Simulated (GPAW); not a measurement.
# How MgS (Niningerite) absorbs and reflects light

Wanted: where MgS (Niningerite) starts to absorb, how strongly, and its refractive index.

Calculated with GPAW 26.7.0; DFT, PBE, plane-wave PAW (GPAW data sets), scalar-relativistic, RPA, optical limit.

## Step 1: Starting point

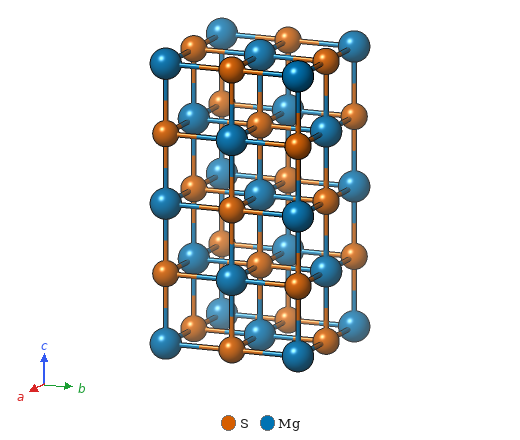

The starting structure, seen slightly off an axis (sulfur orange, magnesium blue). 1×1×2 cells are drawn. This picture shows the conventional cell, with its axes. Some periodic images of atoms are drawn too.

Structure file:

```xyz
2
Lattice="0.0000 2.6016 2.6016 2.6016 0.0000 2.6016 2.6016 2.6016 0.0000" Properties=species:S:1:pos:R:3 pbc="T T T"
S     2.6016    2.6016    2.6016
Mg    0.0000    0.0000    0.0000
```

## Step 2: Dielectric function, RPA

Transitions between filled and empty bands, summed over the zone, give the optical response, so mesh, band count and broadening shape it.

The induced potential is part of this response.

df.py reads:

```python
from gpaw.response.df import DielectricFunction

df = DielectricFunction('full.gpw', frequencies={'type': 'nonlinear', 'domega0': 0.03, 'omega2': 8},
                        ecut=50,
                        eta=0.15,
                        nbands=27,
                        txt='df.txt')
for direction in ['x', 'z']:
    df.get_dielectric_function(xc='RPA', direction=direction, filename=f'df_{direction}.csv')
```

Launch:

```bash
> OMP_NUM_THREADS=1 python df.py
```

Numbers of over 12 decimals in the logs are rounded to 6 here.

Log:

```text
Using integrator: PointIntegrator
NonLinearFrequencyDescriptor(from 0.000 to 109.149 eV, 548 points)
Nonperiodic BCs:  [False False False]
Using integrator: PointIntegrator
NonLinearFrequencyDescriptor(from 0.000 to 109.149 eV, 548 points)
Nonperiodic BCs:  [False False False]

Calculating chi0 body with:
    Ground state adapter containing:
    Number of spins: 1
    Number of kpoints: 1728
    Number of irreducible kpoints: 72
    Number of completely occupied states: 8
    Number of partially occupied states: 8

    Linear response parametrization:
    q_c: [0.0, 0.0, 0.0]
    Number of frequency points: 548
    Planewave cutoff: 50.0
    Number of bands: 27
    Number of planewaves: 27
    Broadening (eta): 0.15

Integrating chi0 body.

Symmetries of q_c:
    Direct symmetries (Uq -> q): 48
    Indirect symmetries (TUq -> q): 0
In total 48 allowed symmetries.

72 groups of equivalent kpoints. 95.833333% reduction.

Integral kind: spectral function

Calculating chi0 optical extensions with:
    Ground state adapter containing:
    Number of spins: 1
    Number of kpoints: 1728
    Number of irreducible kpoints: 72
    Number of completely occupied states: 8
    Number of partially occupied states: 8

    Linear response parametrization:
    Number of frequency points: 548
    Planewave cutoff: 50.0
    Number of bands: 27
    Number of planewaves: 27
    Broadening (eta): 0.15
Integrating chi0 head and wings.

Symmetries of q_c:
    Direct symmetries (Uq -> q): 48
    Indirect symmetries (TUq -> q): 0
In total 48 allowed symmetries.

72 groups of equivalent kpoints. 95.833333% reduction.

Integral kind: spectral function wings
```

Run time: 6.9 s. Hardware: 1 thread of Arm Neoverse V1, shared host; peak memory 0.21 GiB.

Numbers from this step:

| Quantity | Value |
| --- | --- |
| electronic dielectric constant ε∞, mean over x, y and z (by symmetry where fewer were run) | 5.007 |
| main peak of Im epsilon, first axis | 6.235 eV |

Some rows of df_x.csv (energy; Re and Im without local fields; Re and Im with them):

```text
0.000000, 5.849860, -0.000000, 5.006978, -0.000000
0.429336, 5.871083, 0.014945, 5.023805, 0.011851
0.878195, 5.940157, 0.031621, 5.078584, 0.025082
1.347938, 6.069250, 0.051656, 5.181011, 0.041003
1.840057, 6.279100, 0.077879, 5.347688, 0.061909
2.356191, 6.607022, 0.116008, 5.608722, 0.092519
2.898142, 7.128157, 0.180617, 6.025730, 0.145266
3.467895, 8.035126, 0.343716, 6.762918, 0.287655
4.067647, 9.691694, 0.982805, 8.090443, 0.870651
4.699832, 11.824530, 3.385024, 9.598509, 2.783376
5.367152, 11.620849, 8.967759, 9.214689, 7.138861
6.072622, 5.919100, 14.787497, 5.039124, 11.256411
6.819608, 0.954504, 9.599879, 0.549919, 6.821986
7.611886, -0.635786, 9.053580, 0.256975, 5.410728
8.453705, -4.006316, 7.897050, -0.065249, 6.447630
9.349861, -3.190288, 3.329382, -1.676251, 3.457485
10.305790, -2.735166, 2.930740, -1.137210, 3.124904
11.327680, -2.179592, 1.709624, -1.091062, 2.344604
12.422601, -1.458316, 1.070503, -0.871517, 1.482525
13.598673, -1.125117, 0.576286, -1.044430, 1.246872
```

Values under the direct gap are tails of Lorentzian lines. The Im ε, E ∥ x or z by photon energy; read off at these points:

| photon energy (eV) | Im ε, E ∥ x or z |
| --- | --- |
| 0.00 | 0 |
| 0.50 | 0.0139 |
| 1.00 | 0.0290 |
| 1.50 | 0.0469 |
| 2.00 | 0.0702 |
| 2.50 | 0.104 |
| 3.00 | 0.160 |
| 3.50 | 0.307 |
| 4.00 | 0.704 |
| 4.50 | 1.83 |
| 5.00 | 4.47 |
| 5.50 | 8.05 |
| 6.00 | 10.8 |
| 6.23 | 12.9 |
| 6.50 | 8.04 |
| 7.00 | 6.58 |
| 7.50 | 5.60 |
| 8.00 | 5.19 |
| 8.50 | 6.55 |
| 9.00 | 4.02 |
| 9.50 | 3.14 |
| 10.00 | 3.00 |
| 10.50 | 2.73 |
| 11.00 | 2.45 |
| 11.50 | 2.18 |
| 12.00 | 1.79 |
| 12.50 | 1.49 |
| 13.00 | 1.34 |
| 13.50 | 1.37 |

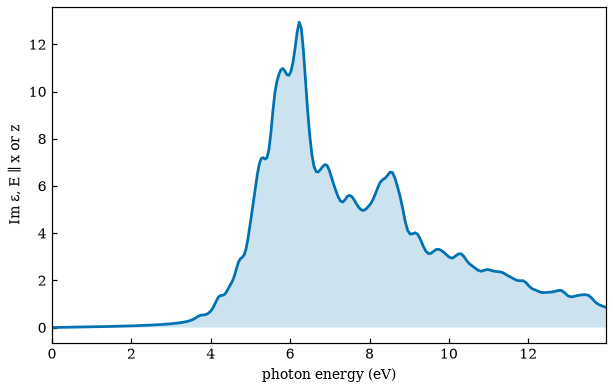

Im ε, E ∥ x or z, plotted against photon energy.

Re ε, E ∥ x or z against photon energy:

| photon energy (eV) | Re ε, E ∥ x or z |
| --- | --- |
| 0 | 5.01 |
| 1 | 5.10 |
| 2 | 5.42 |
| 3 | 6.13 |
| 4 | 7.87 |
| 5 | 10.8 |
| 6 | 5.27 |
| 7 | -0.0884 |
| 8 | 0.921 |
| 9 | -1.80 |
| 10 | -1.12 |
| 11 | -1.01 |
| 12 | -1.21 |
| 13 | -0.922 |

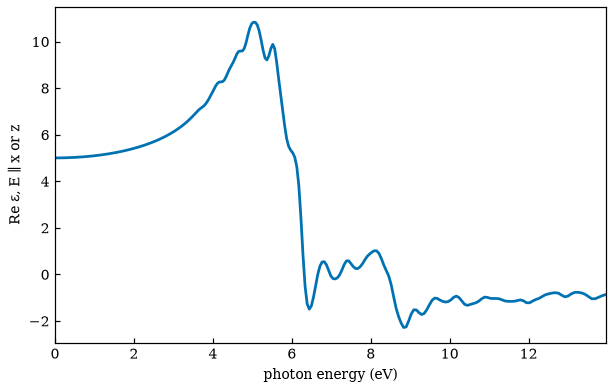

Re ε, E ∥ x or z, plotted against photon energy.

The loss function −Im 1/ε at q → 0, E ∥ x or z has structure finer than the step of the table below, so its rows give means over 0.5 eV, whole bins alone (the curve runs from 0 to 14.0 eV). Peaks (eV: height): 13.17: 0.565.

Values under the direct gap are tails of Lorentzian lines. The loss function −Im 1/ε at q → 0, E ∥ x or z by energy loss; means over each step:

| energy loss (eV) | loss function −Im 1/ε at q → 0, E ∥ x or z |
| --- | --- |
| 0.5 | 5.5e-4 |
| 1.0 | 0.00111 |
| 1.5 | 0.00172 |
| 2.0 | 0.00239 |
| 2.5 | 0.00320 |
| 3.0 | 0.00429 |
| 3.5 | 0.00701 |
| 4.0 | 0.0128 |
| 4.5 | 0.0222 |
| 5.0 | 0.0347 |
| 5.5 | 0.0534 |
| 6.0 | 0.0724 |
| 6.5 | 0.119 |
| 7.0 | 0.158 |
| 7.5 | 0.184 |
| 8.0 | 0.184 |
| 8.5 | 0.155 |
| 9.0 | 0.197 |
| 9.5 | 0.261 |
| 10.0 | 0.289 |
| 10.5 | 0.302 |
| 11.0 | 0.351 |
| 11.5 | 0.362 |
| 12.0 | 0.398 |
| 12.5 | 0.500 |
| 13.0 | 0.518 |
| 13.5 | 0.509 |

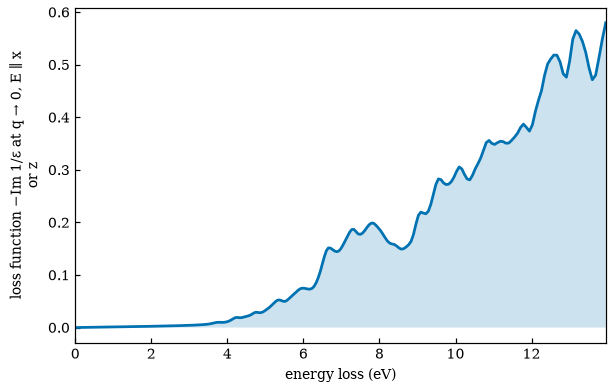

Loss function −Im 1/ε at q → 0, E ∥ x or z against energy loss.

The refractive index n and extinction k by photon energy:

| photon energy (eV) | n | k |
| --- | --- | --- |
| 0 | 2.24 | 0 |
| 1 | 2.26 | 0.00641 |
| 2 | 2.33 | 0.0151 |
| 3 | 2.48 | 0.0323 |
| 4 | 2.81 | 0.125 |
| 5 | 3.35 | 0.667 |
| 6 | 2.94 | 1.84 |
| 7 | 1.80 | 1.83 |
| 8 | 1.76 | 1.47 |
| 9 | 1.14 | 1.76 |
| 10 | 1.02 | 1.47 |
| 11 | 0.905 | 1.35 |
| 12 | 0.689 | 1.30 |
| 13 | 0.594 | 1.13 |

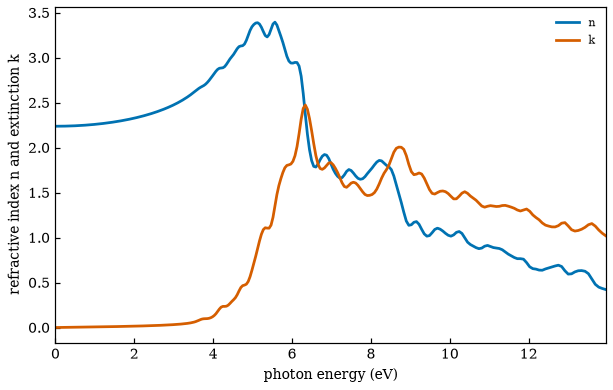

Refractive index n and extinction k against photon energy.

The reflectivity at normal incidence, E ∥ x or z has structure finer than the step of the table below, so its rows give means over 1 eV, whole bins alone (the curve runs from 0 to 14.0 eV). Peaks (eV: height): 6.3: 45.8, 8.8: 43.8, 10.4: 37.0, 12.0: 39.7, 13.0: 37.7.

The reflectivity at normal incidence, E ∥ x or z by photon energy; means over each step:

| photon energy (eV) | reflectivity at normal incidence, E ∥ x or z (%) |
| --- | --- |
| 1 | 14.9 |
| 2 | 16.0 |
| 3 | 18.1 |
| 4 | 22.6 |
| 5 | 30.2 |
| 6 | 39.8 |
| 7 | 34.1 |
| 8 | 30.6 |
| 9 | 40.1 |
| 10 | 34.6 |
| 11 | 34.9 |
| 12 | 37.2 |
| 13 | 35.0 |

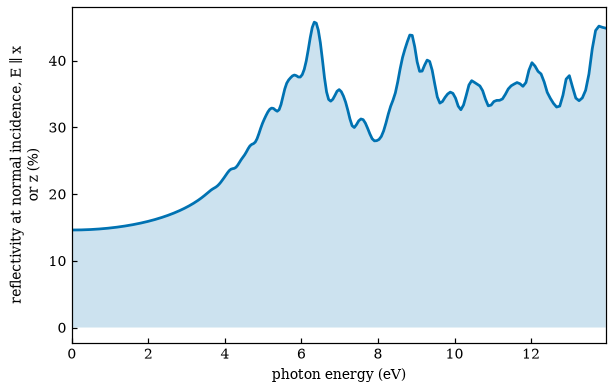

Reflectivity at normal incidence, E ∥ x or z against photon energy.

At chosen wavelengths:

| wavelength (nm) | n | k | R (%) | 1/α |
| --- | --- | --- | --- | --- |
| 1550 | 2.25 | 0.005 | 14.8 | 24 µm |
| 633 | 2.32 | 0.015 | 15.9 | 3.4 µm |
| 450 | 2.43 | 0.026 | 17.4 | 1.4 µm |
| 405 | 2.49 | 0.034 | 18.2 | 945 nm |
| 365 | 2.58 | 0.049 | 19.5 | 587 nm |
| 308 | 2.82 | 0.134 | 22.8 | 183 nm |
| 193 | 2.03 | 2.355 | 44.9 | 6.5 nm |

Below the direct gap, k and the depth come from the tails of the Lorentzian lines, not from transitions.

Rows near the edge hang on the gap, which this functional as a rule makes too small, and phonon-assisted absorption is left out.

## Step 3: Outcome

```json
{
  "electronic dielectric constant ε∞, mean over x, y and z (by symmetry where fewer were run) (RPA)": "5.01",
  "main peak of Im epsilon, first axis": "6.23 eV"
}
```

At this level (PBE, RPA) MgS has ε∞ = 5.01 and n = 2.25 at 1550 nm, and Im ε peaks at 6.2 eV. Local fields change the static value along x from 5.85 to 5.01 (-14 %). Distinct maxima of Im ε, read by a parabola through the highest points, lie at 6.23 eV (13) and 8.54 eV (6.6). Excitons and phonon-assisted transitions are missing; PBE gaps are as a rule too small, which pulls the onset down and ε∞ up. The sum runs over mesh points, so small or evenly spaced maxima can still be ripples of the mesh.

[Machine, clock and banner lines and Python warnings are left out of the logs.]

[Logs are printed without paths, hosts, clocks, repeated set-up lines and the standing remarks that a program may print on its own settings, such as how far it seeks lower states.]

[Hosts, paths, dates, database ids (printed as entryN), source tags and the programs' standing remarks are cut or masked in the printed files.]
